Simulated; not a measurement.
Molecular dynamics of C7H5ClO2 (part 1 of 2)

System: C7H5ClO2.
Method: RKS r2SCAN-d4/6-31G*.

The geometry comes from this level: PBE0-D4/def2-TZVP.

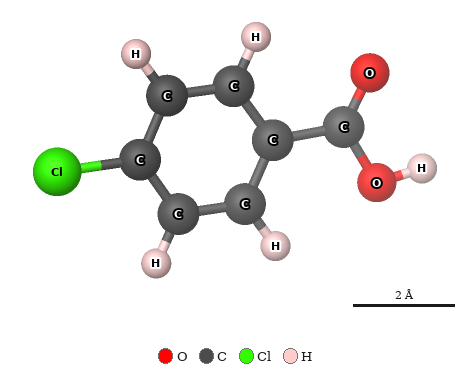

Figure 1. The structure as given in the input (ball-and-stick view, seen at a tilt). Bond lengths as drawn: C–C 1.38 to 1.48 Å, C–Cl 1.72 Å, C–H 1.08 Å, C–O 1.20 to 1.34 Å and H–O 0.97 Å.

**Input**
```yaml
crystal:
  periodic: [false, false, false]
  atoms:
    - {symbol: O, position_ang: [2.972844, -0.251564, -0.284215]}
    - {symbol: C, position_ang: [1.909584, -0.699228, -0.627308]}
    - {symbol: O, position_ang: [1.807279, -1.733574, -1.480337]}
    - {symbol: C, position_ang: [0.597123, -0.191575, -0.173698]}
    - {symbol: C, position_ang: [0.582810, 0.880330, 0.713130]}
    - {symbol: C, position_ang: [-0.614832, 1.395158, 1.169637]}
    - {symbol: C, position_ang: [-1.803309, 0.828012, 0.731123]}
    - {symbol: Cl, position_ang: [-3.301963, 1.464128, 1.295614]}
    - {symbol: C, position_ang: [-1.808088, -0.240884, -0.152747]}
    - {symbol: C, position_ang: [-0.603284, -0.748652, -0.603609]}
    - {symbol: H, position_ang: [2.712428, -1.983603, -1.710328]}
    - {symbol: H, position_ang: [1.527281, 1.300483, 1.036343]}
    - {symbol: H, position_ang: [-0.637351, 2.228726, 1.859528]}
    - {symbol: H, position_ang: [-2.748406, -0.665364, -0.479685]}
    - {symbol: H, position_ang: [-0.592125, -1.582382, -1.293430]}
basis:
  gaussian: {orbitals: "6-31G*"}
hamiltonian: {xc: {name: r2SCAN}, dispersion: d4}
md: {timestep: 0.5 fs, n_steps: 20, ensemble: nve, temperature: 500, initial_velocities: maxwell_boltzmann, seed: 946}
```

Launch command:
```bash
dft run in.yaml --threads 2 --pin off --events-out ev --progress --plain --max-ram 32768MiB --backend cpu
```

**What the program printed**
```
Functional definition: r2SCAN
  name "r2SCAN"
  cite "Furness, Kaplan, Ning, Perdew & Sun, J. Phys. Chem. Lett. 11, 8208 (2020) doi:10.1021/acs.jpclett.0c02405"
  cite "Furness, Kaplan, Ning, Perdew & Sun, J. Phys. Chem. Lett. 11, 9248 (2020) doi:10.1021/acs.jpclett.0c03077"
  parent r2scan
  parameter k0 = 0.174
  parameter k1 = 0.065
  parameter a1 = 4.9479
  exchange = r2scan_x(k0 = k0, k1 = k1, a1 = a1)
  correlation = r2scan_c
1850 factors; their error is unknown
mean field evaluation 1: about -23939.8396 eV, gradient 7.0e1 eV
mean field evaluation 2: about -23928.1030 eV, gradient 1.0e2 eV
mean field evaluation 4: about -23950.0294 eV, gradient 9.4e0 eV
mean field evaluation 8: about -23950.2045 eV, gradient 4.3e-1 eV
mean field evaluation 16: about -23950.0511 eV, gradient 6.7e-3 eV
mean field -23950.05110859 eV, -880.1481443129 hartree, gradient 1.3e-5 eV, S^2 0.000000; 0 other end points of the search recorded, 0 dependent functions left out
the calculation of the forces begins
reference -23950.05111666 eV, -880.1481446095 hartree; 40, 40 occupied and 124, 124 virtual orbitals, 1850 factors
md step     0: t =     0.00 fs  T =   500.0 K  F+E_penalty+E_count = -23950.17901260 eV  E_kin = 0.840190 eV  conserved = -23949.33882261 eV  (36 SCF iters)
these checks for a lower state are left out or cut short: starts, cluster_reference, orbital_swaps, neighbouring_geometries, increment
1850 factors; their error is unknown
mean field -23950.04199490 eV, -880.1478093912 hartree, gradient 1.6e-5 eV, S^2 0.000000; 0 other end points of the search recorded, 0 dependent functions left out
[... from here on the field's lines of each further geometry are left out, up to the last ...]
md step     1: t =     0.50 fs  T =   494.6 K  F+E_penalty+E_count = -23950.16995627 eV  E_kin = 0.831145 eV  conserved = -23949.33881134 eV  (34 SCF iters)
md step     2: t =     1.00 fs  T =   475.0 K  F+E_penalty+E_count = -23950.13676767 eV  E_kin = 0.798222 eV  conserved = -23949.33854526 eV  (34 SCF iters)
md step     3: t =     1.50 fs  T =   443.6 K  F+E_penalty+E_count = -23950.08351539 eV  E_kin = 0.745392 eV  conserved = -23949.33812346 eV  (35 SCF iters)
md step     4: t =     2.00 fs  T =   404.1 K  F+E_penalty+E_count = -23950.01677757 eV  E_kin = 0.679110 eV  conserved = -23949.33766709 eV  (34 SCF iters)
md step     5: t =     2.50 fs  T =   360.9 K  F+E_penalty+E_count = -23949.94376567 eV  E_kin = 0.606495 eV  conserved = -23949.33727071 eV  (35 SCF iters)
md step     6: t =     3.00 fs  T =   317.7 K  F+E_penalty+E_count = -23949.87080151 eV  E_kin = 0.533813 eV  conserved = -23949.33698805 eV  (35 SCF iters)
md step     7: t =     3.50 fs  T =   277.1 K  F+E_penalty+E_count = -23949.80242497 eV  E_kin = 0.465591 eV  conserved = -23949.33683445 eV  (35 SCF iters)
md step     8: t =     4.00 fs  T =   240.6 K  F+E_penalty+E_count = -23949.74113320 eV  E_kin = 0.404342 eV  conserved = -23949.33679128 eV  (36 SCF iters)
md step     9: t =     4.50 fs  T =   208.8 K  F+E_penalty+E_count = -23949.68769066 eV  E_kin = 0.350882 eV  conserved = -23949.33680898 eV  (35 SCF iters)
md step    10: t =     5.00 fs  T =   181.6 K  F+E_penalty+E_count = -23949.64195105 eV  E_kin = 0.305139 eV  conserved = -23949.33681156 eV  (36 SCF iters)
md step    11: t =     5.50 fs  T =   159.1 K  F+E_penalty+E_count = -23949.60406569 eV  E_kin = 0.267345 eV  conserved = -23949.33672095 eV  (35 SCF iters)
md step    12: t =     6.00 fs  T =   142.3 K  F+E_penalty+E_count = -23949.57565429 eV  E_kin = 0.239145 eV  conserved = -23949.33650978 eV  (36 SCF iters)
md step    13: t =     6.50 fs  T =   133.2 K  F+E_penalty+E_count = -23949.56012353 eV  E_kin = 0.223866 eV  conserved = -23949.33625722 eV  (36 SCF iters)
md step    14: t =     7.00 fs  T =   134.0 K  F+E_penalty+E_count = -23949.56136810 eV  E_kin = 0.225230 eV  conserved = -23949.33613855 eV  (36 SCF iters)
md step    15: t =     7.50 fs  T =   145.7 K  F+E_penalty+E_count = -23949.58111363 eV  E_kin = 0.244805 eV  conserved = -23949.33630815 eV  (36 SCF iters)
md step    16: t =     8.00 fs  T =   166.6 K  F+E_penalty+E_count = -23949.61664594 eV  E_kin = 0.279884 eV  conserved = -23949.33676239 eV  (36 SCF iters)
md step    17: t =     8.50 fs  T =   192.6 K  F+E_penalty+E_count = -23949.66089403 eV  E_kin = 0.323568 eV  conserved = -23949.33732630 eV  (34 SCF iters)
md step    18: t =     9.00 fs  T =   218.6 K  F+E_penalty+E_count = -23949.70504455 eV  E_kin = 0.367261 eV  conserved = -23949.33778379 eV  (36 SCF iters)
md step    19: t =     9.50 fs  T =   240.3 K  F+E_penalty+E_count = -23949.74182859 eV  E_kin = 0.403816 eV  conserved = -23949.33801256 eV  (35 SCF iters)
the calculation of the forces begins
reference -23949.63904981 eV, -880.1330014321 hartree; 40, 40 occupied and 124, 124 virtual orbitals, 1850 factors
1850 factors; their error is unknown
mean field evaluation 192: about -23949.6390 eV, gradient 3.1e-5 eV
mean field -23949.63904171 eV, -880.1330011345 hartree, gradient 1.3e-5 eV, S^2 0.000000; 1 other end points of the search recorded, 0 dependent functions left out
the calculation of the forces begins
reference -23949.63904981 eV, -880.1330014321 hartree; 40, 40 occupied and 124, 124 virtual orbitals, 1850 factors
md step    20: t =    10.00 fs  T =   255.6 K  F+E_penalty+E_count = -23949.76748092 eV  E_kin = 0.429466 eV  conserved = -23949.33801457 eV  (56 SCF iters)
```

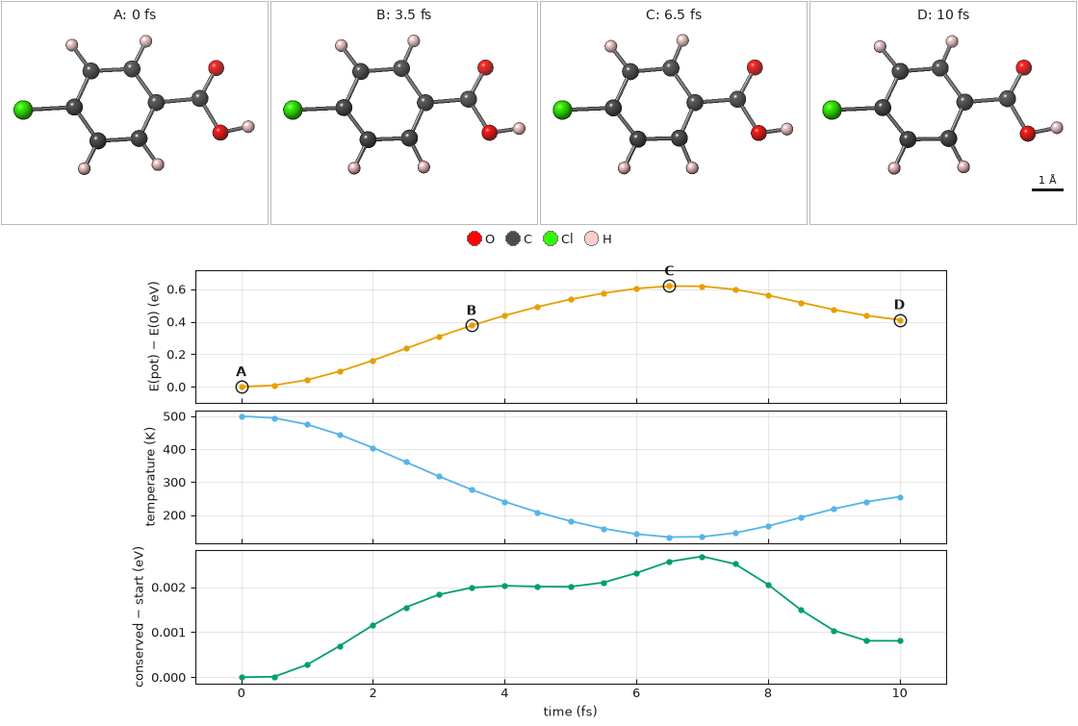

Figure 2. Frames of the molecular dynamics (ball-and-stick, seen at an oblique angle) above the curves, on which the letters mark them. The trajectory kept here has 21 frames over 10 fs. The temperature starts at 500 K, ranges from 133 to 500 K and averages 179 K over the second half. The potential energy ends 0.412 eV above its first value. The conserved quantity stays within 0.0027 eV. After an unweighted best fit of the last frame on the first, the root-mean-square displacement is 0.09 Å, and H12 has moved furthest (0.22 Å).

```
Total energy: -23949.76748902 eV, -880.1377214859 hartree
Atom 0 at     2.954332    -0.242701    -0.258635 Å, force     0.344489    -0.063041    -0.221087 eV/Å
Atom 1 at     1.882454    -0.677810    -0.633952 Å, force     0.880191    -0.565021    -0.014784 eV/Å
Atom 2 at     1.759108    -1.730591    -1.496171 Å, force     0.518134    -0.226357    -0.015732 eV/Å
Atom 3 at     0.603151    -0.200365    -0.150724 Å, force     0.463297     0.721556    -0.429225 eV/Å
Atom 4 at     0.607246     0.950854     0.686113 Å, force    -0.878249    -1.463863    -0.290759 eV/Å
Atom 5 at    -0.621295     1.317165     1.210303 Å, force     0.413349     1.897805     0.164838 eV/Å
Atom 6 at    -1.816896     0.817671     0.720712 Å, force     1.140848    -0.122708     0.906290 eV/Å
Atom 7 at    -3.292480     1.467205     1.284739 Å, force    -0.688461     0.162655     0.092405 eV/Å
Atom 8 at    -1.742925    -0.237311    -0.137854 Å, force    -2.354914    -0.678397    -1.180820 eV/Å
Atom 9 at    -0.579054    -0.783711    -0.602144 Å, force     0.056319     0.726584     0.588035 eV/Å
Atom 10 at     2.662690    -2.098756    -1.648689 Å, force    -0.454241     0.479554     0.104429 eV/Å
Atom 11 at     1.515697     1.502718     0.907514 Å, force     0.082005    -0.328714     0.131499 eV/Å
Atom 12 at    -0.683133     2.181568     1.856739 Å, force     0.103213     0.191657     0.313486 eV/Å
Atom 13 at    -2.670806    -0.591211    -0.565270 Å, force    -0.333250    -0.276862    -0.001496 eV/Å
Atom 14 at    -0.703739    -1.555780    -1.338187 Å, force     0.707269    -0.454847    -0.147079 eV/Å
Dipole moment:    -0.122872    -0.197899    -0.182176 e Å
```

**Trajectory as extended XYZ (Å, eV, eV/Å), 14 of the 21 frames kept, from step=0 to step=20**
```
15
Properties=species:S:1:pos:R:3:forces:R:3 step=0 time_fs=0.0 energy=-23950.17901 temperature=500.0
O     2.9728   -0.2516   -0.2842    1.1141   0.4955   0.3812
C     1.9096   -0.6992   -0.6273   -0.7426  -0.0353  -0.0098
O     1.8073   -1.7336   -1.4803   -0.5712  -0.4129  -0.3270
C     0.5971   -0.1916   -0.1737    0.2549  -0.1700  -0.1475
C     0.5828    0.8803    0.7131    0.2798   0.1386   0.1076
C    -0.6148    1.3952    1.1696    0.0315   0.2782   0.2293
C    -1.8033    0.8280    0.7311    0.0369  -0.0090  -0.0085
Cl   -3.3020    1.4641    1.2956   -0.4816   0.2049   0.1818
C    -1.8081   -0.2409   -0.1527   -0.2940  -0.1714  -0.1341
C    -0.6033   -0.7487   -0.6036   -0.0323  -0.2526  -0.2080
H     2.7124   -1.9836   -1.7103    0.4038  -0.0616  -0.0613
H     1.5273    1.3005    1.0363    0.1366   0.0590   0.0452
H    -0.6374    2.2287    1.8595    0.0048   0.1251   0.1034
H    -2.7484   -0.6654   -0.4797   -0.1381  -0.0695  -0.0539
H    -0.5921   -1.5824   -1.2934   -0.0027  -0.1191  -0.0984
15
Properties=species:S:1:pos:R:3:forces:R:3 step=2 time_fs=1.0 energy=-23950.13677 temperature=475.0
O     2.9747   -0.2496   -0.2806    0.0358   0.1143   0.0695
C     1.8970   -0.6989   -0.6302    0.7351   0.2821   0.2883
O     1.8036   -1.7311   -1.4802    0.0245  -0.8225  -0.6623
C     0.5910   -0.1944   -0.1711    0.9156   0.0481  -0.1103
C     0.5888    0.8891    0.7104   -0.4451  -0.1453  -0.0056
C    -0.6190    1.3825    1.1722    0.4064   0.6967   0.3729
C    -1.8059    0.8250    0.7267    0.0962   0.1911   0.3126
Cl   -3.3003    1.4642    1.2944   -0.5265   0.2027   0.1679
C    -1.7977   -0.2363   -0.1466   -0.4323  -0.5142  -0.5139
C    -0.5932   -0.7514   -0.6030   -0.9121  -0.1285  -0.0857
H     2.7166   -2.0184   -1.7200   -0.4345   0.3811   0.2884
H     1.5169    1.3303    1.0230    0.4355   0.0886   0.1074
H    -0.6399    2.2268    1.8575   -0.0219  -0.0231   0.0079
H    -2.7366   -0.6506   -0.4875   -0.1697  -0.1261  -0.0675
H    -0.6383   -1.5738   -1.2985    0.2930  -0.2450  -0.1696
15
Properties=species:S:1:pos:R:3:forces:R:3 step=3 time_fs=1.5 energy=-23950.08351 temperature=443.6
O     2.9756   -0.2486   -0.2787   -0.4564  -0.0581  -0.0757
C     1.8908   -0.6987   -0.6316    1.4189   0.4167   0.4234
O     1.8017   -1.7301   -1.4802    0.2401  -1.0034  -0.7992
C     0.5883   -0.1958   -0.1699    1.2360   0.1668  -0.0865
C     0.5917    0.8934    0.7090   -0.7509  -0.2698  -0.0411
C    -0.6209    1.3764    1.1736    0.5893   0.8986   0.4366
C    -1.8072    0.8236    0.7245    0.1257   0.2975   0.4767
Cl   -3.2995    1.4643    1.2938   -0.5475   0.2012   0.1604
C    -1.7926   -0.2341   -0.1437   -0.5229  -0.6955  -0.7112
C    -0.5884   -0.7528   -0.6027   -1.3390  -0.1218  -0.0707
H     2.7176   -2.0347   -1.7241   -0.7571   0.5817   0.4326
H     1.5132    1.3455    1.0167    0.5306   0.0845   0.1213
H    -0.6413    2.2259    1.8566   -0.0346  -0.0932  -0.0347
H    -2.7312   -0.6437   -0.4917   -0.1658  -0.1448  -0.0664
H    -0.6605   -1.5703   -1.3015    0.4336  -0.2603  -0.1656
```

Run time: the run behind this (15 atoms in its input) took 2.4 min of wall time on 2 threads of AMD EPYC 7R13. The host was shared, and the program was a development build.
